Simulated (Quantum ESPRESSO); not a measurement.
## How biaxial strain moves the moments of SrMn2P2

Wanted: the trend of the moments of SrMn2P2 with biaxial strain.

Calculated with Quantum ESPRESSO 7.5; PBE; plane waves with GBRV 1.5 PBE potentials, no spin-orbit coupling.

## 1. The starting structure

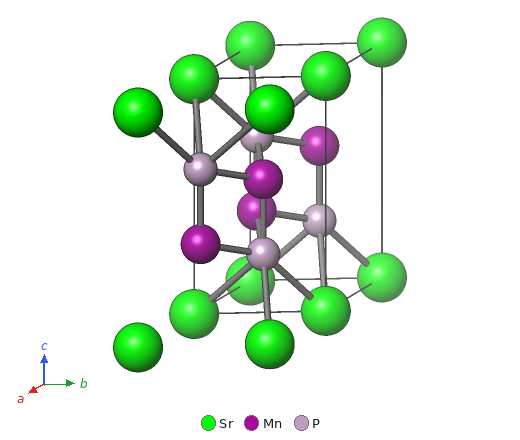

Start, viewed from a free direction; strontium green, manganese purple, phosphorus pink. 2×1×1 cells are drawn. Bonds to atoms that aren't drawn are left out. Some periodic images of atoms are drawn too.

As a file:

```cif
data_structure
_symmetry_space_group_name_H-M 'P 1'
_symmetry_Int_Tables_number 1
_cell_length_a 3.8517
_cell_length_b 3.8517
_cell_length_c 7.1257
_cell_angle_alpha 90.000
_cell_angle_beta 90.000
_cell_angle_gamma 120.000
_cell_volume 91.55
loop_
_atom_site_label
_atom_site_type_symbol
_atom_site_fract_x
_atom_site_fract_y
_atom_site_fract_z
_atom_site_occupancy
Sr1 Sr 0.00000 0.00000 0.00000 1
Mn2 Mn 0.66667 0.33333 0.38777 1
Mn3 Mn 0.33333 0.66667 0.61223 1
P4 P 0.66667 0.33333 0.70594 1
P5 P 0.33333 0.66667 0.29406 1
```

The cell comes from Materials Project 2023-11-01, a database of computed structures, and need not be the stable phase.

## 2. Biaxial 0.96, ferro ++

Lengths in the Cartesian xy plane scale by the factor; z is kept. Atoms keep their fractional places. Seeded atoms are those given a starting moment.

Input file pw.in:

```
&CONTROL
  calculation = 'scf'
  prefix = 'pwscf'
  outdir = './tmp'
  pseudo_dir = './pseudo'
  disk_io = 'nowf'
  tprnfor = .true.
  tstress = .true.
/
&SYSTEM
  ibrav = 0
  celldm(1) = 8
  nat = 5
  ntyp = 3
  ecutwfc = 40
  ecutrho = 280
  nbnd = 38
  occupations = 'smearing'
  smearing = 'fd'
  degauss = 0.00367493
  nspin = 2
  starting_magnetization(1) = 0
  starting_magnetization(2) = 0.2333
  starting_magnetization(3) = 0
/
&ELECTRONS
  conv_thr = 1d-08
  electron_maxstep = 150
  mixing_beta = 0.3
/
ATOMIC_SPECIES
Sr     87.6200 sr_pbe_v1.uspp.F.UPF
Mn     54.9380 mn_pbe_v1.5.uspp.F.UPF
P      30.9738 p_pbe_v1.5.uspp.F.UPF
CELL_PARAMETERS alat
   0.8734449551881    0.0000000000000    0.0000000000000
  -0.4367224775952    0.7564255200058    0.0000000000000
   0.0000000000000    0.0000000000000    1.6832137829217
ATOMIC_POSITIONS crystal
Sr      0.0000000000    0.0000000000    0.0000000000
Mn      0.6666666700    0.3333333300    0.3877740000
Mn      0.3333333300    0.6666666700    0.6122260000
P       0.6666666700    0.3333333300    0.7059410000
P       0.3333333300    0.6666666700    0.2940590000
K_POINTS automatic
8 8 4 0 0 0
```

Run with:

```sh
OMP_NUM_THREADS=1 mpirun -n 2 pw.x -nk 2 -in pw.in > pw.out
```

Log:

```text
Program PWSCF v.7.5 starts

     Message from routine setup:
     using ibrav=0 with symmetry is DISCOURAGED, use correct ibrav instead

     K-points division:     npool     =       2
     Subspace diagonalization in iterative solution of the eigenvalue problem:

     bravais-lattice index     =            0
     lattice parameter (alat)  =       8.0000  a.u.
     unit-cell volume          =     569.3915 (a.u.)^3
     number of atoms/cell      =            5
     number of atomic types    =            3
     number of electrons       =        50.00
     number of Kohn-Sham states=           38
     kinetic-energy cutoff     =      40.0000  Ry
     charge density cutoff     =     280.0000  Ry
     scf convergence threshold =      1.0E-08
     mixing beta               =       0.3000
     number of iterations used =            8  plain     mixing
     Exchange-correlation=  SLA  PW   PBX  PBC
                           (   1   4   3   4   0   0   0)

     celldm(1)=   8.000000  celldm(2)=   0.000000  celldm(3)=   0.000000
     celldm(4)=   0.000000  celldm(5)=   0.000000  celldm(6)=   0.000000

     crystal axes: (cart. coord. in units of alat)
               a(1) = (   0.873445   0.000000   0.000000 )
               a(2) = (  -0.436722   0.756426   0.000000 )
               a(3) = (   0.000000   0.000000   1.683214 )

     reciprocal axes: (cart. coord. in units 2 pi/alat)
               b(1) = (  1.144892  0.661004 -0.000000 )
               b(2) = (  0.000000  1.322007  0.000000 )
               b(3) = (  0.000000 -0.000000  0.594102 )

     PseudoPot. # 1 for Sr read from file:
     sr_pbe_v1.uspp.F.UPF
     Pseudo is Ultrasoft + core correction, Zval = 10.0

     PseudoPot. # 2 for Mn read from file:
     mn_pbe_v1.5.uspp.F.UPF
     Pseudo is Ultrasoft + core correction, Zval = 15.0

     PseudoPot. # 3 for P  read from file:
     p_pbe_v1.5.uspp.F.UPF
     Pseudo is Ultrasoft + core correction, Zval =  5.0

     atomic species   valence    mass     pseudopotential
     Sr               10.00    87.62000     Sr( 1.00)
     Mn               15.00    54.93800     Mn( 1.00)
     P                 5.00    30.97380     P ( 1.00)

     Starting magnetic structure
     atomic species   magnetization
     Sr              0.000
     Mn              0.233
     P               0.000

     12 Sym. Ops., with inversion, found

   Cartesian axes

     site n.     atom                  positions (alat units)
         1        Sr     tau(   1) = (   0.0000000   0.0000000   0.0000000  )
         2        Mn     tau(   2) = (   0.4367225   0.2521418   0.6527065  )
         3        Mn     tau(   3) = (  -0.0000000   0.5042837   1.0305072  )
         4        P      tau(   4) = (   0.4367225   0.2521418   1.1882496  )
         5        P      tau(   5) = (  -0.0000000   0.5042837   0.4949642  )

     number of k points=    35  Fermi-Dirac smearing, width (Ry)=  0.0037
                       cart. coord. in units 2pi/alat
        k(    1) = (   0.0000000   0.0000000   0.0000000), wk =   0.0039062
        k(    2) = (   0.0000000   0.0000000   0.1485254), wk =   0.0078125
        k(    3) = (   0.0000000   0.0000000  -0.2970508), wk =   0.0039062
        k(    4) = (   0.0000000   0.1652509   0.0000000), wk =   0.0234375
        k(    5) = (   0.0000000   0.1652509   0.1485254), wk =   0.0234375
        [... 30 further k-points ...]

     Dense  grid:    45089 G-vectors     FFT dimensions: (  40,  40,  72)

     Smooth grid:    19357 G-vectors     FFT dimensions: (  30,  30,  60)

     Check: negative core charge=   -0.000030
     Generating pointlists ...
     new r_m :   0.2915 (alat units)  2.3318 (a.u.) for type    1
     new r_m :   0.2180 (alat units)  1.7437 (a.u.) for type    2
     new r_m :   0.2180 (alat units)  1.7437 (a.u.) for type    3

     Initial potential from superposition of free atoms

     starting charge      48.9659, renormalised to      50.0000

     negative rho (up, down):  3.225E-02 3.226E-02
     Starting wfcs are   47 randomized atomic wfcs

     Self-consistent Calculation

     iteration #  1     ecut=    40.00 Ry     beta= 0.30
     Davidson diagonalization with overlap
     ethr =  1.00E-02,  avg # of iterations =  4.0

     negative rho (up, down):  3.200E-02 3.202E-02

     total energy              =    -523.37142625 Ry
     estimated scf accuracy    <       1.93953598 Ry

     total magnetization       =     4.25 Bohr mag/cell
     absolute magnetization    =     4.67 Bohr mag/cell

     iteration #  2     ecut=    40.00 Ry     beta= 0.30
     Davidson diagonalization with overlap
     ethr =  3.88E-03,  avg # of iterations =  2.4

     negative rho (up, down):  3.197E-02 3.200E-02

     total energy              =    -523.54761445 Ry
     estimated scf accuracy    <       1.44914836 Ry

     total magnetization       =     4.34 Bohr mag/cell
     absolute magnetization    =     4.94 Bohr mag/cell

     [... further iterations left out ...]

     iteration # 14     ecut=    40.00 Ry     beta= 0.30
     Davidson diagonalization with overlap
     ethr =  1.76E-10,  avg # of iterations =  3.4

     negative rho (up, down):  3.258E-02 3.268E-02

     total energy              =    -523.81984923 Ry
     estimated scf accuracy    <       0.00000003 Ry

     total magnetization       =     3.55 Bohr mag/cell
     absolute magnetization    =     4.04 Bohr mag/cell

     iteration # 15     ecut=    40.00 Ry     beta= 0.30
     Davidson diagonalization with overlap
     ethr =  5.64E-11,  avg # of iterations =  2.7

     negative rho (up, down):  3.258E-02 3.268E-02

     Magnetic moment per site  (integrated on atomic sphere of radius R)
     atom   1 (R=0.291)  charge=  8.0576  magn=  0.0021
     atom   2 (R=0.218)  charge= 12.8182  magn=  1.7003
     atom   3 (R=0.218)  charge= 12.8182  magn=  1.7003
     atom   4 (R=0.218)  charge=  2.6427  magn= -0.0710
     atom   5 (R=0.218)  charge=  2.6427  magn= -0.0710

     End of self-consistent calculation

     [... lines left out ...]
     the Fermi energy is    12.1264 ev

!    total energy              =    -523.81984925 Ry
     estimated scf accuracy    <          2.4E-09 Ry
     smearing contrib. (-TS)   =      -0.00198100 Ry
     internal energy E=F+TS    =    -523.81786825 Ry

     The total energy is F=E-TS. E is the sum of the following terms:
     one-electron contribution =    -341.48924576 Ry
     hartree contribution      =     192.14884433 Ry
     xc contribution           =     -83.66953377 Ry
     ewald contribution        =    -290.80793305 Ry

     total magnetization       =     3.55 Bohr mag/cell
     absolute magnetization    =     4.04 Bohr mag/cell

     convergence has been achieved in  15 iterations

     negative rho (up, down):  3.258E-02 3.268E-02

     Forces acting on atoms (cartesian axes, Ry/au):

     atom    1 type  1   force =    -0.00000000    0.00000000    0.00000000
     atom    2 type  2   force =     0.00000000    0.00000000    0.01493474
     atom    3 type  2   force =    -0.00000000    0.00000000   -0.01493474
     atom    4 type  3   force =     0.00000000   -0.00000000    0.00531975
     atom    5 type  3   force =     0.00000000   -0.00000000   -0.00531975

     Total force =     0.022421     Total SCF correction =     0.000256

     Computing stress (Cartesian axis) and pressure

     negative rho (up, down):  3.258E-02 3.268E-02
          total   stress  (Ry/bohr**3)                   (kbar)     P=       73.67
   0.00064015   0.00000000   0.00000000           94.17        0.00        0.00
   0.00000000   0.00064015   0.00000000            0.00       94.17        0.00
  -0.00000000  -0.00000000   0.00022206           -0.00       -0.00       32.67

=------------------------------------------------------------------------------=
   JOB DONE.
=------------------------------------------------------------------------------=
```

Elapsed: 59 s, on 2 MPI ranks of Intel Xeon 6975P-C (Granite Rapids), shared host; peak memory 0.4 GiB.

Spin moment in the atom's sphere by atom:

| atom | spin moment in the atom's sphere (μB) |
| --- | --- |
| Sr1 | 0.00 |
| Mn2 | 1.70 |
| Mn3 | 1.70 |
| P4 | -0.07 |
| P5 | -0.07 |

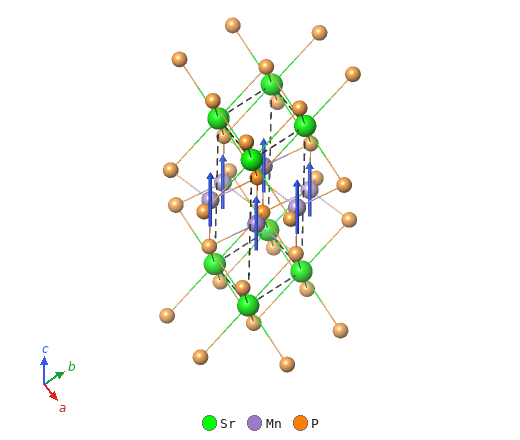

Spin moment in the atom's sphere as arrows, the longest 1.70 μB. Up and down stand for the sign. Arrows give size and sign along the axis of quantisation, drawn up and down the page. Some periodic images of atoms are drawn too.

Numbers from this step:

```yaml
smearing_term_ts: 0.02695 eV
pressure: 7.367 GPa
magnetization: 3.546 μB
absolute_magnetization: 4.041 μB
final_state: ferromagnetic
```

## 3. Biaxial 0.96, antiferro +-

pw.in, as its differences from that of step 2:

```diff
@@ -13,6 +13,6 @@
   nat = 5
-  ntyp = 3
+  ntyp = 4
   ecutwfc = 40
   ecutrho = 280
-  nbnd = 38
+  nbnd = 34
   occupations = 'smearing'
@@ -23,3 +23,4 @@
   starting_magnetization(2) = 0.2333
-  starting_magnetization(3) = 0
+  starting_magnetization(3) = -0.2333
+  starting_magnetization(4) = 0
 /
@@ -32,3 +33,4 @@
 Sr     87.6200 sr_pbe_v1.uspp.F.UPF
-Mn     54.9380 mn_pbe_v1.5.uspp.F.UPF
+Mn1    54.9380 mn_pbe_v1.5.uspp.F.UPF
+Mn2    54.9380 mn_pbe_v1.5.uspp.F.UPF
 P      30.9738 p_pbe_v1.5.uspp.F.UPF
@@ -40,4 +42,4 @@
 Sr      0.0000000000    0.0000000000    0.0000000000
-Mn      0.6666666700    0.3333333300    0.3877740000
-Mn      0.3333333300    0.6666666700    0.6122260000
+Mn1     0.6666666700    0.3333333300    0.3877740000
+Mn2     0.3333333300    0.6666666700    0.6122260000
 P       0.6666666700    0.3333333300    0.7059410000
```

Log:

```text
     [... lines left out ...]
Program PWSCF v.7.5 starts
     [... lines left out ...]
     number of atoms/cell      =            5
     [... lines left out ...]
     number of electrons       =        50.00
     number of Kohn-Sham states=           34
     kinetic-energy cutoff     =      40.0000  Ry
     charge density cutoff     =     280.0000  Ry
     scf convergence threshold =      1.0E-08
     [... lines left out ...]
      6 Sym. Ops. (no inversion) found
     [... lines left out ...]
     number of k points=    35  Fermi-Dirac smearing, width (Ry)=  0.0037
     [... lines left out ...]
     iteration # 18     ecut=    40.00 Ry     beta= 0.30
     [... lines left out ...]
     Magnetic moment per site  (integrated on atomic sphere of radius R)
     atom   1 (R=0.291)  charge=  8.0534  magn= -0.0000
     atom   2 (R=0.218)  charge= 12.8165  magn=  1.9819
     atom   3 (R=0.218)  charge= 12.8165  magn= -1.9830
     atom   4 (R=0.218)  charge=  2.6551  magn=  0.0298
     atom   5 (R=0.218)  charge=  2.6550  magn= -0.0297
     [... lines left out ...]
     the Fermi energy is    12.1283 ev
!    total energy              =    -523.81095965 Ry
     estimated scf accuracy    <          5.4E-09 Ry
     smearing contrib. (-TS)   =      -0.00284518 Ry
     [... lines left out ...]
     total magnetization       =    -0.00 Bohr mag/cell
     absolute magnetization    =     4.74 Bohr mag/cell
     convergence has been achieved in  18 iterations
     [... lines left out ...]
     Total force =     0.013251     Total SCF correction =     0.000305
     [... lines left out ...]
          total   stress  (Ry/bohr**3)                   (kbar)     P=      101.64
     [... lines left out ...]
```

The job ended after 72 s (2 MPI ranks; peak memory 0.4 GiB).

Spin moment in the atom's sphere by atom:

```
atom  spin moment in the atom's sphere (μB)
 Sr1                                   0.00
 Mn2                                   1.98
 Mn3                                  -1.98
  P4                                   0.03
  P5                                  -0.03
```

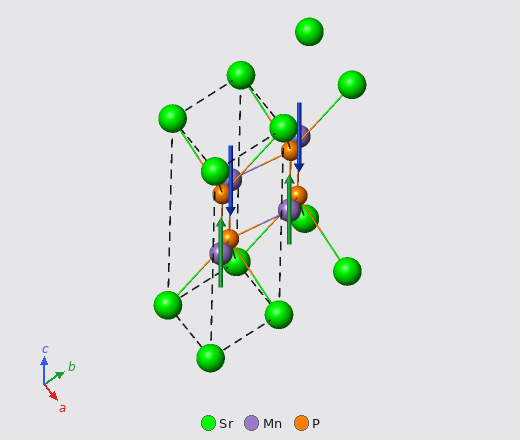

Spin moment in the atom's sphere as arrows, the longest 1.98 μB. Up and down stand for the sign. Arrows give size and sign along the axis of quantisation, drawn up and down the page. The two directions have two colours. Bonds to atoms that aren't drawn are left out. 1×2×1 cells are drawn. Some periodic images of atoms are drawn too.

Read from the output:

| Quantity | Value |
| --- | --- |
| smearing term TS | 0.03871 eV |
| pressure | 10.16 GPa |
| magnetization | 0 μB |
| absolute magnetization | 4.736 μB |
| final state | antiferromagnetic |

(Part 1 of 2 ends here.)

[Logs and program files are shortened in this print: banners, set-up blocks, solver, clock and traceback lines can be left out without a mark of their own.]

[Logs are printed without paths, hosts, clocks, repeated set-up lines and the standing remarks that a program may print on its own settings, such as how far it seeks lower states.]

[Hosts, paths, dates, database ids (printed as entryN), source tags and the programs' standing remarks are cut or masked in the printed files.]

[Where a cell is said to come from a database of computed structures, the database is the Materials Project.]
